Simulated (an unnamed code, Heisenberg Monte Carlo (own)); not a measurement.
# Ga2FeSe4: checking a spin model with pencil and paper

Given the computed couplings of Ga2FeSe4, work out by hand what they imply, and check the program's own numbers.

Program: the unnamed code. Level of theory: PBEsol with U = 3.6 eV on Fe d; plane-wave spin-polarised DFT, collinear, default PAW files, exchange couplings from one run's states. Results are calculated unless marked as measured.

In doubt: couplings from runs with rigid moments are approximate, which bears on exchange couplings and what follows from them.

### 1. The starting structure

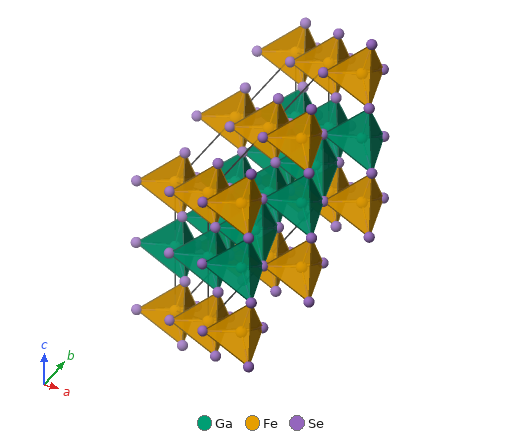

Start, viewed slightly off an axis; gallium teal, iron orange, selenium purple. 2×1×1 cells are drawn. Some periodic images of atoms are drawn too.

### 2. What the run gave

The input, input.yaml:

```yaml
crystal:
  lattice:
    - [5.516532, 0.0, 0.0]
    - [0.0, 11.033064, 0.0]
    - [0.0, 5.516532, 5.744866]
  atoms:
    - { symbol: Ga, position: [0.0, 0.0, 0.5] }
    - { symbol: Ga, position: [0.0, 0.5, 0.5] }
    - { symbol: Ga, position: [0.5, 0.75, 0.5] }
    - { symbol: Ga, position: [0.5, 0.25, 0.5] }
    - { symbol: Fe, position: [0.0, 0.0, 0.0], spin: 3.4 }
    - { symbol: Fe, position: [0.0, 0.5, 0.0], spin: -3.4 }
    - { symbol: Se, position: [0.741215, 0.251891, 0.237433] }
    - { symbol: Se, position: [0.741215, 0.751891, 0.237433] }
    - { symbol: Se, position: [0.258785, 0.010676, 0.237433] }
    - { symbol: Se, position: [0.258785, 0.510676, 0.237433] }
    - { symbol: Se, position: [0.258785, 0.989324, 0.762567] }
    - { symbol: Se, position: [0.258785, 0.489324, 0.762567] }
    - { symbol: Se, position: [0.741215, 0.748109, 0.762567] }
    - { symbol: Se, position: [0.741215, 0.248109, 0.762567] }
magnetization:
  spin_polarized: true
kpoints:
  mp_grid: { grid: [6, 3, 6] }
  band_path:
    path:
      - [0.0, 0.0, 0.0]
      - [0.0, 0.0, -0.5]
      - [0.0, -0.0389558864, -0.5194779432]
      - [0.0, -0.9610441136, -0.4805220568]
      - [0.0, 0.0, 0.0]
      - [0.5, 0.0, 0.0]
      - [0.5, -0.9610441136, -0.4805220568]
    npoints: 11
hamiltonian:
  xc: pbesol
  hubbard:
    sites: [{ species: Fe, l: d, u_eff: 3.6, starting_ns: occupation_matrices }]
    projectors: ortho-atomic
scf:
  occupations: { method: fermi_dirac, width: 0.02 }
  lower_state_search: "off"
output:
  write_bands: true
  eigenstates:
    nscf_kmesh: { grid: [8, 4, 8] }
    top_band: c159
    exchange_couplings: { magnetic: [{ species: Fe }], moments: rigid }
checkpoint:
  read: ground.run
```

The run is started by

```console
dft run input.yaml --threads 4 --pin off --max-ram 8192MiB --backend cpu --events-out ev --progress --plain --runs-dir out
```

Numbers of over 12 decimals in the logs are rounded to 6 here.

The log of the run:

```text
[...]
k-point 0 ↑: bands = [... 102 lower, 5.8158, 6.2540, 6.2623, 6.4086, 7.3820, 8.3032, 8.5489, 8.6878, ... 22 higher]
  k-point 1 ↑: bands = [... 102 lower, 5.7286, 5.7933, 6.1756, 6.2947, 7.8473, 8.3316, 8.5891, 8.6370, ... 22 higher]
  k-point 2 ↑: bands = [... 102 lower, 5.4529, 5.6434, 6.0016, 6.0102, 8.3944, 8.4060, 8.5720, 8.6029, ... 22 higher]
  k-point 31 ↓: bands = [... 102 lower, 5.8232, 5.8901, 6.0857, 6.1978, 8.3745, 8.6252, 8.6363, 8.9897, ... 22 higher]
Occupation matrices written to <dir>
[key lines of the parts left out:]
SCF converged after 13 iterations
Magnetization: 0.0000 μB (106.0000 up, 106.0000 down)
Free energy (F): -67267.125978 eV
Fermi energy:    6.904843 eV
```

The job ended after 20 min (4 threads of Arm Neoverse V1, shared host; peak memory 5.8 GiB; 80 min of CPU time).

This run about the antiferromagnetic state, at rigid moments, gave the couplings below. The convention is E = −Σ J_ij e_i·e_j over ordered pairs of unit vectors, so every pair counts twice and J > 0 favours parallel moments. The Fe atoms that carry the moments see the same couplings, so one of them stands for all; s is +1 for neighbours whose moment is parallel in this state and −1 for opposed ones.

```tsv
distance (Å)	neighbours z	s	J (meV)
5.52	2	+1	-0.278
5.52	2	-1	-0.28
5.74	2	-1	-1.24
7.80	4	-1	-0.808
7.96	4	+1	-0.64
7.96	4	-1	-0.649
9.69	8	+1	-0.0249
```

Shells beyond 9.69 Å are left out: from this cut on the running sum stays, over the next shells, within 2.5 % of the sum out to 11.0 Å, so closeness to the program's value is partly built in; the exercise shows the formula.

### 3. Mean-field temperature

Replace the neighbours of one spin by their thermal mean, ⟨e_j⟩ = s_j m ẑ. Since each pair enters the energy twice, the spin feels E = −h e_z with h = 2 J₀ m and J₀ = Σ z s J. A classical unit vector in this field has m = L(h/k_BT), and the Langevin function starts as L(x) ≈ x/3. A solution with m ≠ 0 first appears where 2 J₀/(3 k_BT) = 1.

| distance (Å) | z × s × J | term (meV) | running J₀ (meV) | 2 J₀/3k_B (K) |
| --- | --- | --- | --- | --- |
| 5.52 | 2 × (+1) × (-0.278) | -0.556 | -0.556 | -4.30 |
| 5.52 | 2 × (-1) × (-0.28) | 0.56 | 0.00400 | 0.0309 |
| 5.74 | 2 × (-1) × (-1.24) | 2.48 | 2.48 | 19.2 |
| 7.80 | 4 × (-1) × (-0.808) | 3.23 | 5.72 | 44.2 |
| 7.96 | 4 × (+1) × (-0.64) | -2.56 | 3.16 | 24.4 |
| 7.96 | 4 × (-1) × (-0.649) | 2.60 | 5.75 | 44.5 |
| 9.69 | 8 × (+1) × (-0.0249) | -0.199 | 5.55 | 43.0 |

With k_B = 0.08617 meV/K: T = 2 × 5.553 / (3 × 0.08617) = 43.0 K. The program, summing all shells, gives 43.5 K.

### 4. A check against total energies

The energy of a collinear order is −Σ z s J a spin, with the signs s of that order. Summed by program over every pair out to 11.0 Å, against the free energies of self-consistent runs at a smearing of 0.02 eV (meV a magnetic atom, above «antiferro q=(0,1/2,1/2) +−»; q in fractions of the reciprocal vectors of the smallest cell):

| typed order | from the couplings | self-consistent | largest moment (μB) |
| --- | --- | --- | --- |
| antiferro q=(0,0,1/2) +− | 2.07 | 2.63 | 3.35 |
| antiferro q=(1/2,1/2,0) +− | 5.18 | 4.68 | 3.35 |
| antiferro q=(1/2,1/2,1/2) +− | 10.1 | 9.54 | 3.36 |
| ferro + | 17.7 | 16.8 | 3.37 |

### 5. What came out

```yaml
j0_from_the_table: 5.55 meV
mean_field_temperature_by_hand: 43.0 K
mean_field_temperature_of_the_program: 43.5 K
```

The table gives J₀ = 5.55 meV and a mean-field temperature of 43.0 K, 1.2 % from the program's value. Summed by distance, the neighbours at 7.80 Å support the order most, with 3.23 meV. The negative terms, 3 of 7, work against the order and lower J₀ by 3.32 meV together. The couplings miss the energies of the other orders by up to 21 %; leaving out the last 1 Å of pairs moves the sums by under 0.01 meV. Fluctuations lower the estimate: 26.6 K by Tyablikov, 26.3 K by Monte Carlo (own code), smoothed heat-capacity peak and 28.1 K by its susceptibility peak, against 43.5 K in mean field.

**Limits.** This exercise is set only for crystals whose listed pairs give the program's mean-field value within 4 %, so that agreement is no test of the method. Temperatures are for classical spins of fixed length. Couplings at rigid moments can miss size and sign. The cell is a computed entry of a database, at its computed volume; whether it is the phase that this substance takes at low temperature was not checked, so the results belong to this structure alone. The program's own search for lower states was off in the run that this rests on.

[Logs and program files are shortened in this print: banners, set-up blocks, solver, clock and traceback lines can be left out without a mark of their own.]

[Logs are printed without paths, hosts, clocks, repeated set-up lines and the standing remarks that a program may print on its own settings, such as how far it seeks lower states.]

[Hosts, paths, dates, database ids (printed as entryN), source tags and the programs' standing remarks are cut or masked in the printed files.]

[Where a cell is said to come from a database of computed structures, the database is the Materials Project.]
